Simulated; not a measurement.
# Formation energy and levels of the substitutional impurity Se_B in GaBO3 (R-3c)

Charge states of Se_B in GaBO3 (R-3c), set against the band edges. Model: a cell of 80 host atoms with 1 B taken out and 1 Se put in.

Main program and level: unnamed code; place-levels on PBEsol runs: charge-transition levels and formation energies with image-charge correction and potential alignment at the atomic sites.

## Step 1: The starting structure

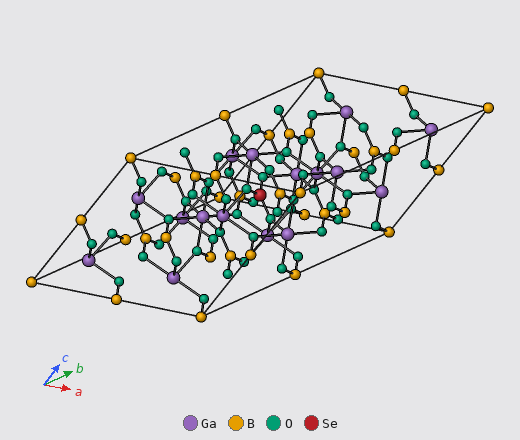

Start, viewed from a free direction; gallium purple, boron orange, oxygen teal, selenium red. Bonds to atoms that aren't drawn are left out. Some periodic images of atoms are drawn too.

The cell holds 80 atoms: 16 Ga, 15 B, 48 O and 1 Se. Its edges and angles: a = 10.832 Å, b = 10.832 Å, c = 10.832 Å, α = 50.1°, β = 50.1°, γ = 50.1°. It derives from GaBO3 (space group R-3c). Nearest the centre at fractional (0.625, 0.625, 0.125): Se63 at 0.00 Å, O46 at 1.38 Å, O25 at 1.38 Å, O77 at 1.38 Å, O70 at 2.86 Å, O68 at 2.86 Å, O69 at 2.86 Å, O49 at 2.86 Å.

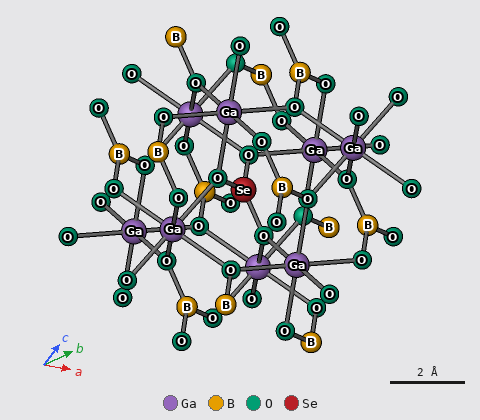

The atoms within 5 Å of the centre.

Structure file:

```xyz
80
Lattice="4.5849 2.6471 9.4498 -4.5849 2.6471 9.4498 0.0000 -5.2942 9.4498" Properties=species:S:1:pos:R:3 pbc="T T T"
Ga    0.0000    0.0000    7.0874
Ga    0.0000    0.0000    0.0000
B     0.0000    0.0000    3.5437
B     0.0000    0.0000   10.6311
O     0.9120    1.3235    8.2686
O    -1.6022    0.1281    8.2686
O     0.6902   -1.4516    8.2686
O     1.6022   -0.1281    5.9062
O    -0.6902    1.4516    5.9062
O    -0.9120   -1.3235    5.9062
Ga    0.0000   -2.6471   11.8123
Ga    0.0000   -2.6471    4.7249
B     0.0000   -2.6471    8.2686
B     0.0000   -2.6471   15.3560
O     0.9120   -1.3235   12.9935
O    -1.6022   -2.5190   12.9935
O     0.6902   -4.0987   12.9935
O     1.6022   -2.7752   10.6311
O    -0.6902   -1.1955   10.6311
O    -0.9120   -3.9706   10.6311
Ga   -2.2925    1.3235   11.8123
Ga   -2.2925    1.3235    4.7249
B    -2.2925    1.3235    8.2686
B    -2.2925    1.3235   15.3560
O    -1.3804    2.6471   12.9935
O    -3.8947    1.4516   12.9935
O    -1.6022   -0.1281   12.9935
O    -0.6902    1.1955   10.6311
O    -2.9827    2.7752   10.6311
O    -3.2045    0.0000   10.6311
Ga   -2.2925   -1.3235   16.5372
Ga   -2.2925   -1.3235    9.4498
B    -2.2925   -1.3235   12.9935
B    -2.2925   -1.3235   20.0809
O    -1.3804    0.0000   17.7185
O    -3.8947   -1.1955   17.7185
O    -1.6022   -2.7752   17.7185
O    -0.6902   -1.4516   15.3560
O    -2.9827    0.1281   15.3560
O    -3.2045   -2.6471   15.3560
Ga    2.2925    1.3235   11.8123
Ga    2.2925    1.3235    4.7249
B     2.2925    1.3235    8.2686
B     2.2925    1.3235   15.3560
O     3.2045    2.6471   12.9935
O     0.6902    1.4516   12.9935
O     2.9827   -0.1281   12.9935
O     3.8947    1.1955   10.6311
O     1.6022    2.7752   10.6311
O     1.3804    0.0000   10.6311
Ga    2.2925   -1.3235   16.5372
Ga    2.2925   -1.3235    9.4498
B     2.2925   -1.3235   12.9935
B     2.2925   -1.3235   20.0809
O     3.2045    0.0000   17.7185
O     0.6902   -1.1955   17.7185
O     2.9827   -2.7752   17.7185
O     3.8947   -1.4516   15.3560
O     1.6022    0.1281   15.3560
O     1.3804   -2.6471   15.3560
Ga    0.0000    2.6471   16.5372
Ga    0.0000    2.6471    9.4498
Se    0.0000    2.6471   12.9935
B     0.0000    2.6471   20.0809
O     0.9120    3.9706   17.7185
O    -1.6022    2.7752   17.7185
O     0.6902    1.1955   17.7185
O     1.6022    2.5190   15.3560
O    -0.6902    4.0987   15.3560
O    -0.9120    1.3235   15.3560
Ga    0.0000    0.0000   21.2622
Ga    0.0000    0.0000   14.1748
B     0.0000    0.0000   17.7185
B     0.0000    0.0000   24.8058
O     0.9120    1.3235   22.4434
O    -1.6022    0.1281   22.4434
O     0.6902   -1.4516   22.4434
O     1.6022   -0.1281   20.0809
O    -0.6902    1.4516   20.0809
O    -0.9120   -1.3235   20.0809
```

The host's dielectric constants go in as inputs: (3.90, 3.90, 3.48) for the electrons alone, (10.39, 10.39, 11.08) with the ions, from a response run on this crystal (DFPT, PBEsol) at that run's own cell.

The cell's shortest repeat is 9.2 Å.

## Step 2: The runs of each charge state

A transition level is the Fermi level at which two charge states cost the same, so each charge needs its own total energy, at its own relaxed structure.

Random displacements of about 0.05 Å break the site symmetry at the start, so that the relaxation can reach a distorted minimum if there is one. Forces are taken at one point at (¼, ¼, ¼). The cell holds 1 electron fewer than the neutral one, with a uniform background that keeps it neutral on the whole.

The sampling was tested on the host first: at the k-points planned (1x1x1 shifted 0.25 0.25 0.25) its energy lies 0.011 eV an atom from the dense-mesh value, under the bound of 0.02 eV set for this test; that bounds the host's error, not the defect's.

One state's input; the others differ in charge, spin, start and seed, and in occupations where the table says so.

Contents of qp1.relax/input.yaml:

```yaml
crystal:
  lattice:
    - [2.29245231, 1.32354796, 4.72492267]
    - [-2.29245231, 1.32354796, 4.72492267]
    - [0.0, -2.64709591, 4.72492267]
  atoms:
    - { symbol: Ga, position: [0.5, 0.5, 0.5] }
    - { symbol: Ga, position: [0.0, 0.0, 0.0] }
    - { symbol: B, position: [0.25, 0.25, 0.25] }
    - { symbol: B, position: [0.75, 0.75, 0.75] }
    - { symbol: O, position: [0.94892307, 0.55107693, 0.25] }
    - { symbol: O, position: [0.25, 0.94892307, 0.55107693] }
    - { symbol: O, position: [0.55107693, 0.25, 0.94892307] }
    - { symbol: O, position: [0.75, 0.05107693, 0.44892307] }
    - { symbol: O, position: [0.44892307, 0.75, 0.05107693] }
    - { symbol: O, position: [0.05107693, 0.44892307, 0.75] }
  supercell: [2, 2, 2]
  defects: [{ substitution: { at: 62, symbol: Se } }]
total_charge: 1
basis:
  ecutwfc: 420
  xc_grid: 2
hamiltonian:
  xc: pbesol
kpoints:
  mp_grid: { grid: [1, 1, 1], shift: [0.25, 0.25, 0.25] }
scf:
  occupations: { method: fixed }
  max_iter: 100
output:
  forces: true
  charged_corrections: { epsilon: [3.9, 3.9, 3.48], static_epsilon: [10.39, 10.39, 11.08] }
relax:
  f_tol: 0.02
  max_steps: 80
  random_displacement: { amplitude: 0.05, seed: 761 }
checkpoint:
  write: "../qp1.relax.run"
  compress: false
  write_wavefunctions: true
  write_every: 100000
```

The run is started by

```sh
> dft run input.yaml --threads 4 --pin off --max-ram 7536MiB --backend cpu --events-out ev --progress --plain --runs-dir out
```

The relaxed structure is kept and the sampling changed to a 2×2×2 shifted mesh.

The run of this state that the levels use, under PBEsol:

Contents of qp1.point/input.yaml:

```yaml
crystal:
  checkpoint: "../qp1.relax.run"
  host: checkpoint
total_charge: 1
basis:
  ecutwfc: 420
  xc_grid: 2
hamiltonian:
  xc: pbesol
kpoints:
  mp_grid: { grid: [2, 2, 2], shift: [0.5, 0.5, 0.5] }
scf:
  occupations: { method: fermi_dirac, width: 0.01 }
  max_iter: 100
output:
  forces: true
  eigenvalues: true
  charged_corrections:
    epsilon: [3.9, 3.9, 3.48]
    static_epsilon: [10.39, 10.39, 11.08]
    defect_position: [0.625, 0.625, 0.125]
  eigenstates: { localisation: true }
  populations: true
  band_densities: [{ bands: [v1, v1] }, { bands: [c1, c1] }]
  write_density: true
  write_potential: true
  volumetric_format: npy
  elf: true
checkpoint:
  read: "../qp1.relax.run"
  write: "../qp1.point.run"
  compress: false
  write_wavefunctions: false
  write_every: 100000
```

Relaxations under PBEsol at one point at (¼, ¼, ¼); times on 4 threads of Arm Neoverse V1, shared host:

| charge | moment (μB) | occupations | outcome | steps | largest displacement against the far atoms (Å) | time |
| --- | --- | --- | --- | --- | --- | --- |
| 0 | 1 | fixed | converged | 11 | 0.43 | 5.9 min |
| +1 | 0 | fixed | converged | 9 | 0.64 | 2.2 min |

Single points under PBEsol at a 2×2×2 shifted mesh; times on 4 threads of Arm Neoverse V1, shared host:

```
charge  moment (μB)  occupations    outcome     time
     0            1  fermi-dirac  converged  3.7 min
    +1            0  fermi-dirac  converged  1.8 min
```

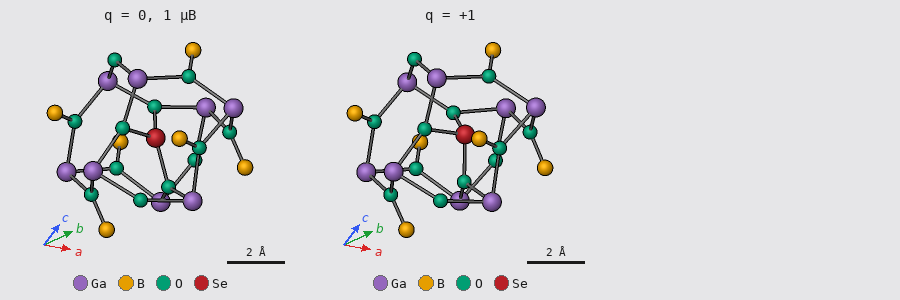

The structures near the centre after relaxation with PBEsol, by charge.

Distances (Å) from Se63 to the nearest atoms after relaxation with PBEsol:

```
charge  moment (μB)      1.      2.      3.      4.      5.      6.
     0            1  O 1.83  O 1.83  O 1.83  O 2.68  O 2.68  O 2.68
    +1            0  O 1.74  O 1.74  O 1.74  O 2.39  O 2.39  O 2.39
```

## Step 3: Levels against the band edges, PBEsol

A charged cell interacts with its images and the background, and its potential has another zero than the host's. place-levels removes the first by a point-charge model, screened by the static dielectric constant since the ions have relaxed around the charge, and the second by comparing potentials at atoms far from the defect.

The host is a run of the defect-free crystal in the same cutoffs, grids and k-points, so that basis and sampling errors cancel in part in the differences. Its band edges come from a run of the primitive cell that searches the zone for them. Chemical potentials are energies per atom of B (alpha-rhombohedral (B12)) and Se (trigonal (grey) selenium), run with the same functional and cutoff.

Contents of levels.point.yaml:

```yaml
host:
  run: host.point.run
  levels_from: { run: edges.point.run }
states: [q0_M1.point.run, qp1.point.run]
geometry_from:
  q0_M1.point.run: q0_M1.relax.run
  qp1.point.run: qp1.relax.run
  host.point.run: host.relax.run
chemical_potentials:
  B:
    energy: -152.668189
    dataset: "<sha256 of the dataset>"
  Se:
    energy: -5424.207155
    dataset: <sha256 of the dataset>
epsilon: [3.9, 3.9, 3.48]
static_epsilon: [10.39, 10.39, 11.08]
vertical:
  - { from: qp1.point.run, to: qp1.point_neutral.run }
```

The run is started by

```sh
> dft place-levels levels.point.yaml -- --threads 4 --pin off --max-ram 7536MiB
```

Numbers of over 12 decimals in the logs are rounded to 6 here.

What it wrote:

```text
[... repeated set-up lines and file paths are left out, and long positions are rounded to six places ...]
(+1/0) 3.899 eV above the valence edge, 0.267 eV under the conduction edge
formation energy of charge +1: +4.814 eV with the Fermi level at the valence edge
formation energy of charge 0: +8.713 eV with the Fermi level at the valence edge
vertical +1 to 0: no energy, since no alignment is typed
  the change from vertical[0].from (qp1.point.run) to vertical[0].to (qp1.point_neutral.run): by its potential at epsilon [3.9, 3.9, 3.48] it stands at 0.673 0.673 0.174, with an rms radius of about 4.5 Å (2.6 2.6 2.6 Å across the planes of the cell's [...]
  edges by pbesol of host.levels_from (edges.point.run), its mesh sampled to repeats of 32.09 Å (the valence edge +0.043 eV and the conduction edge -0.057 eV from those of the host's own run), gap 4.166 eV; the host is sampled to repeats of 18.34 Å
  the defect's cells are sampled to repeats of 18.34 Å, like sampling
  charge +1: -94581.8836 eV with its correction of +0.479 eV, at epsilon [10.39, 10.39, 11.08], aligned at sites: +0.2587 eV, mean over 35 atomic sites at or beyond 4.58 Å from the defect at [0.6250, 0.6250, 0.1250], with +0.000000 for the charge's moments [...]
  charge 0: +0.000 eV for its dipole among its images, +0.000 omitted
  of states[1] (qp1.point.run): it parts from the run at its places by a charge that spreads by about 2.6 Å along one vector (1.3 Å or more is wide), by its potential at epsilon [3.9, 3.9, 3.48], taken for that of held ions (one typed too small widens it), [...]
  of states[0] (q0_M1.point.run): its displacements don't fall off away from the defect: farther atoms stand 0.03 Å off the host's places. [...]
  of vertical[0].from (qp1.point.run): its displacements don't fall off away from the defect: farther atoms stand 0.027 Å off the host's places. [...]
  vertical[0].to (qp1.point_neutral.run): levels filled in part (TS 0.005 eV): its energy is of no whole electron's
  of vertical[0].to (qp1.point_neutral.run): its displacements don't fall off away from the defect: farther atoms stand 0.027 Å off the host's places. [...]
```

It took 0.27 s on 4 threads of Arm Neoverse V1, shared host.

Levels between the charges placed, in eV above the valence top:

```csv
,gap (eV),(+1/0)
PBEsol,4.17,3.90
```

Corrections by state:

```
charge  moment (μB)  image terms and alignment (eV)  band filling (eV)                                  ε used  over the lowest of its charge, as the program ranks them, band filling apart (eV)
    +1          0.0                           0.479                  -  principal values (10.39, 10.39, 11.08)                                                                              0.000
     0          1.0                           0.000                  -                                       -                                                                              0.000
```

The charged structures listed were also run neutral, and place-levels reads from each pair, by the potential or the spins, how wide the charge is by which they differ; that can be the carrier of either run.

```
charge  rms radius (Å)  spread where it is widest against the cell (Å)  wide from (Å)  reading
    +1             4.5                                            2.60           1.32     wide
```

The neutral runs of these pairs need not share the spin of the lowest neutral state, and very wide values only mean spread over the cell.

From the program's caveats on the states, each cut to its opening words:

- charge +1: it parts from the run at its places by a charge that spreads by about 2.6 Å along one vector (1.3 Å or more is wide), by its potential at epsilon [3.9, 3.9, [...]
- charge +1: its alignment with the host at atomic sites is doubtful: the mean over the far sites moves by -0.0519 eV from their farther parts to their nearer, more than [...]
- charge +1: its displacements don't fall off away from the defect: farther atoms stand 0.027 Å off the host's places
- charge 0 (1 μB): its displacements don't fall off away from the defect: farther atoms stand 0.03 Å off the host's places

Chemical potentials of the elements' reference phases, run alike. Formation energies (elemental references), with the Fermi level at the valence top and at the conduction bottom (gap 4.17 eV):

```csv
charge,at valence top (eV),at conduction bottom (eV),correction included (eV)
+1,4.81,8.98,0.48
0,8.71,8.71,0.00
```

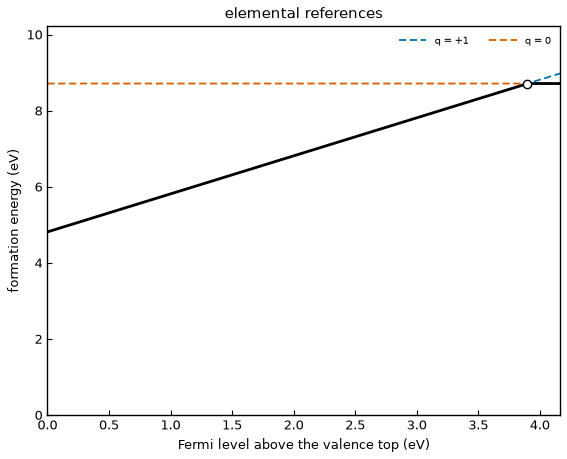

Formation energy against Fermi level; the thick line follows the lowest charge state and circles mark the transition levels.

The charge transition levels (eV, zero at the valence-band top of the host):

```
      conduction bottom  valence top
Se_B               4.17         0.00
```

```csv
,level,energy (eV)
Se_B,(+1/0),3.90
```

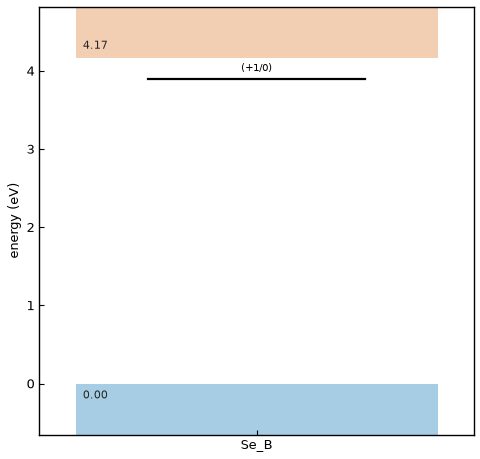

Charge transition levels. Shaded: valence and conduction bands.

## Step 4: Effect of the sampling

The relaxations' own energies give the levels at their sampling, for comparison.

Contents of levels.relax_mesh.yaml:

```yaml
host:
  run: host.relax.run
  levels_from: { run: edges.relax.run }
states: [q0_M1.relax.run, qp1.relax.run]
chemical_potentials:
  B:
    energy: -152.668189
    dataset: "<sha256 of the dataset>"
  Se:
    energy: -5424.207155
    dataset: <sha256 of the dataset>
```

The run is started by

```sh
> dft place-levels levels.relax_mesh.yaml -- --threads 4 --pin off --max-ram 7536MiB
```

What it wrote:

```text
(+1/0) 3.815 eV above the valence edge, 0.351 eV under the conduction edge
formation energy of charge +1: +4.705 eV with the Fermi level at the valence edge
formation energy of charge 0: +8.520 eV with the Fermi level at the valence edge
  edges by pbesol of host.levels_from (edges.relax.run), its mesh sampled to repeats of 32.09 Å (the valence edge +0.028 eV and the conduction edge -0.061 eV from those of the host's own run), gap 4.166 eV; the host is sampled to repeats of 9.17 Å
[... the lines on each state left out ...]
```

It took 0.13 s on 4 threads.

Levels between neighbouring charges, in eV above the valence top:

|  | gap (eV) | (+1/0) |
| --- | --- | --- |
| one point at (¼, ¼, ¼) | 4.17 | 3.82 |
| a 2×2×2 shifted mesh | 4.17 | 3.90 |

Going from one point at (¼, ¼, ¼) to a 2×2×2 shifted mesh moves the levels that carry no band-filling term by up to 0.08 eV and formation energies against the elements by up to 0.19 eV.

## Step 5: What a wrong or other choice does

The levels are placed again with one choice changed, to see how much they rest on it.

levels.try0.yaml is levels.point.yaml with these lines changed:

```diff
-epsilon: [3.9, 3.9, 3.48]
-static_epsilon: [10.39, 10.39, 11.08]
+epsilon: 4.99
+static_epsilon: 14.12
```

The run is started by

```sh
> dft place-levels levels.try0.yaml -- --threads 4 --pin off --max-ram 7536MiB
```

What it wrote:

```text
(+1/0) 3.936 eV above the valence edge, 0.229 eV under the conduction edge
formation energy of charge +1: +4.777 eV with the Fermi level at the valence edge
formation energy of charge 0: +8.713 eV with the Fermi level at the valence edge
vertical +1 to 0: no energy, since no alignment is typed
[...]
[... the lines on each state left out ...]
```

It took 0.28 s on 4 threads of Arm Neoverse V1, shared host.

The change: single dielectric constants in place of the tensors, a third over their means.

Levels in eV above the valence top; the changed ones are not the defect's:

```
           gap (eV)  (+1/0)
  changed      4.17    3.94
as set up      4.17    3.90
```

The largest shift is 0.04 eV.

## Step 6: Another choice

In this try the input is made faulty on purpose, to show what that does.

A choice is tested by changing it alone.

levels.try1.yaml is levels.point.yaml with these lines changed:

```diff
-epsilon: [3.9, 3.9, 3.48]
-static_epsilon: [10.39, 10.39, 11.08]
+epsilon: 1.0001
+static_epsilon: 1.0001
```

The run is started by

```sh
> dft place-levels levels.try1.yaml -- --threads 4 --pin off --max-ram 7536MiB
```

What it wrote:

```text
(+1/0) 2.539 eV above the valence edge, 1.627 eV under the conduction edge
formation energy of charge +1: +6.174 eV with the Fermi level at the valence edge
formation energy of charge 0: +8.713 eV with the Fermi level at the valence edge
vertical +1 to 0: no energy, since no alignment is typed
[...]
[... the lines on each state left out ...]
```

Wall time 0.27 s (4 threads of Arm Neoverse V1, shared host).

The change: no screening of the image charge.

Levels in eV above the valence top; the changed ones are not the defect's:

```
           gap (eV)  (+1/0)
  changed      4.17    2.54
as set up      4.17    3.90
```

The largest shift is 1.36 eV.

## Step 7: Outcome

```yaml
gap_of_the_host: 4.17 eV (PBEsol)
level_plus_1_over_0: 3.90 eV above the valence top
lowest_of_the_charges_placed_just_above_the_valence_top_0p02_ev: +1
lowest_of_the_charges_placed_just_below_the_conduction_bottom_0p02_ev: 0
lowest_formation_energy_at_mid_gap_of_the_charges_run_elemental_references: 6.90 eV
```

**Reading.** Of the charges placed (0 and +1), the lowest changes at 3.90 eV (+1/0) above the valence top, in a gap of 4.17 eV. (+1/0) lies nearer to a band edge than the share of the finite-size correction in it (0.48 eV), and that correction holds for a localised charge alone. Charges above +1 and below 0 were not placed, so these runs say nothing of levels that involve them. States placed: +1 at 0 μB; 0 at 1 μB. Other spin states or structures, where not listed, weren't placed. Se is taken at its element; compounds, which aren't counted here, bound the chemical potentials and would shift these formation energies. Going from one point at (¼, ¼, ¼) to a 2×2×2 shifted mesh moves the levels that carry no band-filling term by up to 0.08 eV and formation energies against the elements by up to 0.19 eV. The program doubts the alignment of potentials for at least one state, a sign that the cell is small. What this leaves open: PBEsol makes the gap too small and tends to spread out bound carriers; where a gas molecule sets a chemical potential or the host's formation energy, its binding is uncorrected.

[Logs are printed without paths, hosts, clocks, repeated set-up lines and the standing remarks that a program may print on its own settings, such as how far it seeks lower states.]

[Hosts, paths, dates, database ids (printed as entryN), source tags and the programs' standing remarks are cut or masked in the printed files.]

[Where a table of states has a column of steps, it counts the stored structures, which are thinned; the runs took as many ionic steps or more.]

[A defect's name tells the site on which it was built; relaxed atoms can leave that site.]

[For some hosts the program warned that the k-mesh of the response run may be too coarse for force constants and the static dielectric constant; such warnings are not shown here.]
